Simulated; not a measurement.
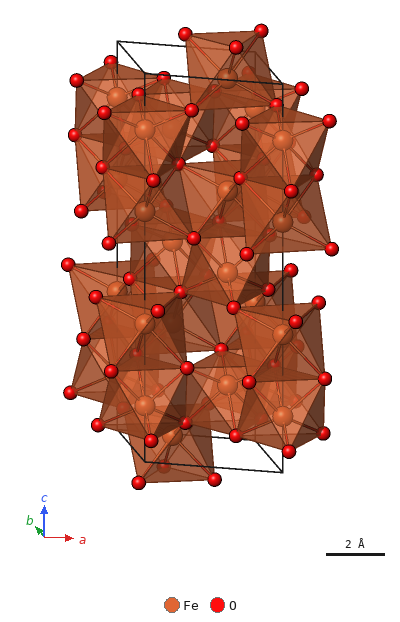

Figure 1. The structure as given in the input (polyhedral view of the cell 3 times as large as that of the calculation, set on its symmetry axes, seen slightly off an axis; polyhedra are completed across the faces of the cell).

Fe2O3: field-gradient calculation (part 1 of 2)

- system: Fe2O3 (R-3c, 10 atoms in the cell)
- method: DFT, PBE, plane waves, PAW, spin-polarised

The structure derives from an entry of the Crystallography Open Database. Figures and captions count atoms from 1; the log counts them from 0 in places.

The input
```yaml
crystal:
  lattice:
    - [2.519, 1.4543453281, 4.5906666667]
    - [-2.519, 1.4543453281, 4.5906666667]
    - [0.0, -2.9086906562, 4.5906666667]
  atoms:
    - { symbol: Fe, position: [0.3553, 0.3553, 0.3553], spin: 5.0 }
    - { symbol: Fe, position: [0.1447, 0.1447, 0.1447], spin: 5.0 }
    - { symbol: Fe, position: [0.6447, 0.6447, 0.6447], spin: 5.0 }
    - { symbol: Fe, position: [0.8553, 0.8553, 0.8553], spin: 5.0 }
    - { symbol: O, position: [0.5559, 0.9441, 0.25] }
    - { symbol: O, position: [0.25, 0.5559, 0.9441] }
    - { symbol: O, position: [0.9441, 0.25, 0.5559] }
    - { symbol: O, position: [0.4441, 0.0559, 0.75] }
    - { symbol: O, position: [0.75, 0.4441, 0.0559] }
    - { symbol: O, position: [0.0559, 0.75, 0.4441] }
magnetization:
  spin_polarized: true
kpoints:
  mp_grid: { grid: [11, 11, 11], shift: [0.5, 0.5, 0.5] }
scf:
  occupations: { method: fermi_dirac, width: 0.05 }
hamiltonian:
  xc: pbe
  pseudopotentials: { kind: paw }
output:
  forces: true
  stress: true
  populations: true
  efg:
    quadrupole_moments_barn: { Fe: 0.16, O: -0.02558 }
    contact_densities: true
basis:
  ecutwfc: "450 eV"
```

Launch command:
```bash
dft run input.yaml --threads 4 --pin off --max-ram 10240MiB --backend cpu --events-out ev --progress --plain --runs-dir out
```

What the program printed
```
Warning: where an SCF of this run starts from atoms to list the orders of its open shells, Fe (sites 0, 1, 2, 3, from 0) starts with 4.00 μB on its 3d shell, in the place of the 5.00 μB that the deck gives it: its open shells can hold no more by Hund's first rule. To start from spheres of the given moment, type scf.initial_density.shell_occupations: []
Engine: dft, x86_64-unknown-linux-gnu
Pseudopotentials: kind: paw
Pseudopotential: Fe, paw, valence charge 16, recommended cutoff 420 eV (normal), Fe.paw
Pseudopotential: O, paw, valence charge 6, recommended cutoff 420 eV (normal), O.paw
Functional definition: PBE
  parameter kappa = 0.804
  parameter beta = 0.06672455060314922
  exchange = pbe_x(kappa = kappa, mu = beta*pi^2/3)
  correlation = pbe_c(beta = beta)
Crystal: 10 atoms, lattice volume = 100.907 Å³
Basis set: ecut = 450 eV, 2205 PW (Γ), exchange–correlation on 80×80×80 points (8 copies of the dense FFT grid, shifted against one another)
Bands: 72, of which v1, the nominal top of the filled ones, is band 50 counted from 1 (49 counted from 0)
Symmetry: 12 space group operations
Space group: R-3c (ITA 167), of the structure as read, at distance tolerance 4.7e-5 Å
Magnetic group: BNS 167.103 (UNI 1333), of the structure as read, at distance tolerance 4.7e-5 Å
k-points: 146 of 1331
Non-local potential: Fe, projectors of the file, l = 0: 3, l = 1: 2, l = 2: 3, l = 3: 1
Non-local potential: O, projectors of the file, l = 0: 2, l = 1: 2, l = 2: 1
PAW form: soft (Blöchl's): semilocal exchange-correlation on the pseudo side does not see the compensation charge
PAW one-centre angular grid: Fe, 590 points (default); XC on 64 Gauss nodes
PAW one-centre angular grid: O, 110 points (default); XC on 64 Gauss nodes
Initial density: superposition of atomic densities (chi_scale 0.1, normalization cell, long waves kept (reshape's long-wave potential 0.00 eV rms))
Starting moments: Σ|m| = 20 μB on 4 of 10 sites
Initial wavefunctions: pseudopotential atomic-orbital guess
Functional: x = pbe(κ = 0.804, μ = 0.2195149727645171), c = pbe(β = 0.06672455060314922)
SCF iter   1: F=—  HF=-21322.261685 eV  |F-HF|=—  |Δ(HF+E_count)|=         —  Δρ=1.10e-1 (↑3.65e-2 ↓1.10e-1)  dr2=1.29e1  dr2_m=2.57e0  M=12.060 μB ∫|m|=12.101 μB  β_m=0.30  ethr=3.10e-3  ⟨swp⟩=5.7  Hψ=70588  notcnv=0  defer=20
Mixer restart at iter 1: flushing history
preconditioner: auto → Kerker (q_TF=auto, 2.724 Å⁻¹)  [metal: Δε(μ)=0.001 eV  Ē_g=12.625 eV  σ=0.050 eV  W_gap=0.00  n_scr=32 (ndim 8)  ℏωp=30.5 eV  f_vac=0.000  D(μ)=14.24/eV (n_scr^D=210)]
spin=Collinear: Kerker preconditioning applied to the charge; magnetization (m = ρ↑ − ρ↓) channel mixes plain (no charge-response kernel on spin).
SCF iter   2: F=—  HF=-21322.397471 eV  |F-HF|=—  |Δ(HF+E_count)|=   1.36e-1  Δρ=3.81e-2 (↑2.21e-2 ↓3.81e-2)  dr2=1.85e0  dr2_m=3.96e-1  M=13.389 μB ∫|m|=13.398 μB  β_m=0.36  ethr=3.10e-3  ⟨swp⟩=3.4  Hψ=40961  notcnv=0  defer=2676
SCF iter   3: F=—  HF=-21322.520617 eV  |F-HF|=—  |Δ(HF+E_count)|=   1.23e-1  Δρ=2.03e-2 (↑1.58e-2 ↓2.03e-2)  dr2=6.44e-1  dr2_m=1.31e-1  M=13.583 μB ∫|m|=13.591 μB  β_m=0.65  ethr=1.85e-3  ⟨swp⟩=2.0  Hψ=26823  notcnv=0  defer=2658
SCF iter   4: F=—  HF=-21322.585168 eV  |F-HF|=—  |Δ(HF+E_count)|=   6.46e-2  Δρ=8.81e-3 (↑5.49e-3 ↓8.81e-3)  dr2=9.07e-2  dr2_m=2.41e-2  M=13.861 μB ∫|m|=13.874 μB  β_m=0.79  ethr=6.44e-4  ⟨swp⟩=2.6  Hψ=34379  notcnv=0  defer=2658
SCF iter   5: F=—  HF=-21322.606233 eV  |F-HF|=—  |Δ(HF+E_count)|=         —  Δρ=6.45e-3 (↑2.98e-3 ↓6.45e-3)  dr2=3.95e-2  dr2_m=1.20e-2  M=13.984 μB ∫|m|=13.996 μB  β_m=0.79  ethr=9.07e-5  ⟨swp⟩=2.0  Hψ=26863  notcnv=0  defer=2656
Mixer restart at iter 5: flushing history
SCF iter   6: F=—  HF=-21322.608466 eV  |F-HF|=—  |Δ(HF+E_count)|=   2.23e-3  Δρ=3.92e-3 (↑3.92e-3 ↓1.60e-3)  dr2=1.42e-2  dr2_m=3.76e-3  M=14.018 μB ∫|m|=14.031 μB  β_m=0.78  ethr=3.95e-5  ⟨swp⟩=2.1  Hψ=38263  notcnv=0  defer=2659
SCF iter   7: F=—  HF=-21322.606859 eV  |F-HF|=—  |Δ(HF+E_count)|=   1.61e-3  Δρ=1.70e-3 (↑8.81e-4 ↓1.70e-3)  dr2=4.62e-3  dr2_m=6.04e-4  M=14.043 μB ∫|m|=14.055 μB  β_m=0.80  ethr=1.42e-5  ⟨swp⟩=2.0  Hψ=39793  notcnv=0  defer=2659
SCF iter   8: F=—  HF=-21322.607053 eV  |F-HF|=—  |Δ(HF+E_count)|=   1.94e-4  Δρ=5.60e-4 (↑4.72e-4 ↓5.60e-4)  dr2=1.06e-3  dr2_m=1.07e-4  M=14.055 μB ∫|m|=14.068 μB  β_m=0.90  ethr=4.62e-6  ⟨swp⟩=2.7  Hψ=35261  notcnv=0  defer=2658
SCF iter   9: F=—  HF=-21322.607422 eV  |F-HF|=—  |Δ(HF+E_count)|=   3.68e-4  Δρ=4.27e-4 (↑1.76e-4 ↓4.27e-4)  dr2=2.31e-4  dr2_m=4.17e-5  M=14.073 μB ∫|m|=14.086 μB  β_m=0.89  ethr=1.06e-6  ⟨swp⟩=2.1  Hψ=28243  notcnv=0  defer=2659
SCF iter  10: F=—  HF=-21322.607479 eV  |F-HF|=—  |Δ(HF+E_count)|=   5.74e-5  Δρ=2.54e-4 (↑1.31e-4 ↓2.54e-4)  dr2=3.81e-5  dr2_m=2.81e-5  M=14.089 μB ∫|m|=14.101 μB  β_m=0.93  ethr=2.31e-7  ⟨swp⟩=2.0  Hψ=29011  notcnv=0  defer=2659
SCF iter  11: F=—  HF=-21322.607486 eV  |F-HF|=—  |Δ(HF+E_count)|=   7.25e-6  Δρ=9.89e-5 (↑6.12e-5 ↓9.89e-5)  dr2=5.14e-6  dr2_m=4.90e-6  M=14.095 μB ∫|m|=14.107 μB  β_m=0.97  ethr=3.81e-8  ⟨swp⟩=2.0  Hψ=28388  notcnv=0  defer=2659
SCF iter  12: F=—  HF=-21322.607489 eV  |F-HF|=—  |Δ(HF+E_count)|=   2.94e-6  Δρ=1.37e-5 (↑5.81e-6 ↓1.37e-5)  dr2=1.04e-7  dr2_m=6.22e-8  M=14.100 μB ∫|m|=14.113 μB  β_m=0.98  ethr=5.14e-9  ⟨swp⟩=2.0  Hψ=30213  notcnv=0  defer=2659
SCF iter  13: F=-21322.607489 eV  HF=-21322.607489 eV  |F-HF|=7.60e-9  |Δ(HF+E_count)|=   1.29e-7  Δρ=6.45e-6 (↑3.81e-6 ↓6.45e-6)  dr2=2.28e-8  dr2_m=1.71e-8  M=14.101 μB ∫|m|=14.114 μB  ethr=1.00e-10  ⟨swp⟩=8.0  Hψ=90149  notcnv=0
SCF 1 converged in 13 iterations: F = -21322.607489 eV  dr2 = 2.28e-8
  greatest PAW one-centre occupation: 1.002 electrons in one spin orbital (limit 2), on the Fe atom at site 3 (counted from 0), in its partial waves of l = 1
Initial density: read from a saved state, or passed on in memory by an earlier SCF of this step, an earlier step, the calling program or the single point that the run made first
Starting moments: Σ|m| = 20 μB on 4 of 10 sites; this step starts from the density that it was given
Initial wavefunctions: those read from a saved state, or passed on in memory by an earlier step or the calling program
iter 1 solved again at ethr=2.27e-11 eV; its pass at ethr=1.00e-6 eV (dr2=2.27e-8 eV) is discarded
SCF iter   1: F=—  HF=-21322.607489 eV  |F-HF|=—  |Δ(HF+E_count)|=         —  Δρ=6.45e-6 (↑3.80e-6 ↓6.45e-6)  dr2=2.27e-8  dr2_m=1.71e-8  M=14.101 μB ∫|m|=14.114 μB  ethr=2.27e-11  ⟨swp⟩=1.0  Hψ=80899  notcnv=0
preconditioner: auto → Kerker (q_TF=auto, 2.724 Å⁻¹)  [metal: Δε(μ)=0.002 eV  Ē_g=12.928 eV  σ=0.050 eV  W_gap=0.01  n_scr=32 (ndim 8)  ℏωp=30.5 eV  f_vac=0.029  D(μ)=12.59/eV (n_scr^D=174)]
spin=Collinear: Kerker preconditioning applied to the charge; magnetization (m = ρ↑ − ρ↓) channel mixes plain (no charge-response kernel on spin).
SCF iter   2: F=—  HF=-21322.535102 eV  |F-HF|=—  |Δ(HF+E_count)|=   7.24e-2  Δρ=3.29e-2 (↑2.35e-2 ↓3.29e-2)  dr2=2.62e0  dr2_m=3.21e-2  M=4.301 μB ∫|m|=4.406 μB  ethr=1.00e-6  ⟨swp⟩=1.0  Hψ=107087  notcnv=0
SCF iter   3: F=—  HF=-21322.123226 eV  |F-HF|=—  |Δ(HF+E_count)|=   4.12e-1  Δρ=6.91e-3 (↑6.91e-3 ↓3.27e-3)  dr2=5.86e-2  dr2_m=6.75e-3  M=4.453 μB ∫|m|=4.576 μB  ethr=4.18e-6  ⟨swp⟩=1.0  Hψ=72545  notcnv=0
SCF iter   4: F=—  HF=-21322.607216 eV  |F-HF|=—  |Δ(HF+E_count)|=   4.84e-1  Δρ=1.26e-3 (↑1.26e-3 ↓7.37e-4)  dr2=2.75e-3  dr2_m=8.75e-5  M=13.852 μB ∫|m|=13.867 μB  ethr=5.36e-6  ⟨swp⟩=1.0  Hψ=60450  notcnv=0
SCF iter   5: F=—  HF=-21322.607512 eV  |F-HF|=—  |Δ(HF+E_count)|=   2.96e-4  Δρ=3.05e-4 (↑2.71e-4 ↓3.05e-4)  dr2=1.81e-4  dr2_m=3.43e-5  M=14.112 μB ∫|m|=14.124 μB  ethr=1.00e-6  ⟨swp⟩=1.0  Hψ=53960  notcnv=0
an SCF towards the filling of the open d shells in which the orbitals that avoid the neighbouring atoms hold both spins ahead of the others, with the run's symmetry operations kept, reached no lower state that the run goes on to. This is no proof of a minimum
WARN: an SCF from antiferromagnetic starting moments (-5.00, 5.00, -5.00, 5.00, 0.00, 0.00, 0.00, 0.00, 0.00, 0.00 Bohr magnetons, atom by atom) was not made, by what the run has read of turns of its moments that order reads lower: the deck asks for what bars it, or types moments that do (magnetization.spin_polarized, in the input reference, names some of the keys), or the run goes by scf.lower_state_search: light, the default, which as a rule tries one only behind a close that has lost an order of both signs, or on which an open d or half-filled 4f shell of a PAW file has lost a moment that was set nearer to Hund's than to what is left; or, under a Hubbard U, one that names an f shell that the input leaves bare beside given moments, or a larger moment for a shell of low spin that is given one. standard, with a start from the atoms, tries one behind each close (in a relaxation, ahead of its steps or at their end). To set out from that order, type those moments (crystal.atoms[].spin; where shells were raised to Hund's moment, beside crystal.symmetry.detect: false) under scf.lower_state_search: light. The bands of the close that named these starting moments, or of the one ahead of a search that led to it (under cold or Methfessel-Paxton smearing those of the Gaussian ahead of it) read a cost of -1847.31 meV for the turn to them, carried on from a small turn (-1847.31 by the pairs of d shells alone)
SCF converged after 13 iterations
Magnetization: 14.1013 μB (57.0506 up, 42.9494 down)
Absolute magnetization: 14.1136 μB (∫|ρ↑−ρ↓|, with the PAW one-centre terms)
Spin contamination: 0.1548 ħ² per cell (⟨S²⟩ above its minimum at these occupations)
Per-site moments (μB) at R_I (Å): [(2.933326229600638, 0.802588261669246), (2.933326229600638, 0.8025882616692461), (2.9333262296006386, 0.8025882616692464), (2.933326229600639, 0.8025882616692465), (0.16694866815487952, 0.8025882616692465), (0.16694866815488046, 0.8025882616692465), (0.16694866815487988, 0.8025882616692464), (0.16694866815487988, 0.802588261669246), (0.16694866815487996, 0.8025882616692461), (0.16694866815487974, 0.8025882616692461)]
Free energy (F): -21322.607489 eV
Harris-Foulkes:  -21322.607489 eV  (|F-HF|=7.60e-9)
Internal energy: -21322.505092 eV  (E = F + TS)
E sigma→0 (E₀):  -21322.556291 eV
Entropy (-TS):   -0.102398 eV (-10.240 meV/atom)
Fermi energy:    11.536498 eV
--- Per-component energies (eV) ---
  E_band       = -1296.258618
  E_kinetic    = 2401.377370
  E_local      = -12147.898002  (includes V_loc(G=0)·N_el)
  E_nonlocal   = 1186.910191
  E_hartree    = 4910.089445
  E_xc         = -900.151317
  E_vxc        = -1153.399237  (∫ρ·V_xc dr)
  E_paw        = -6412.599434  (= ΣΔE_a)
  E_vpaw       = -1403.452193  (= ΣTr[D̂ρ^β])
  E_aug_tail   = 0.014294  (compensation charges beyond the density's cutoff)
  E_ewald      = -10360.247639
  E_smearing   = -0.102398  (= −TS)
  E_closure    = -0.000000  (closes the sum)
  Σ components = -21322.607489   (vs F -21322.607489, Δ=0.00e0)
```

Timing: the run behind this (10 atoms in its input) needed 3.9 min on 4 threads of Intel Xeon Platinum 8488C (Sapphire Rapids), with a peak memory of 6 GiB. The host was shared with other jobs. The program was a development build.
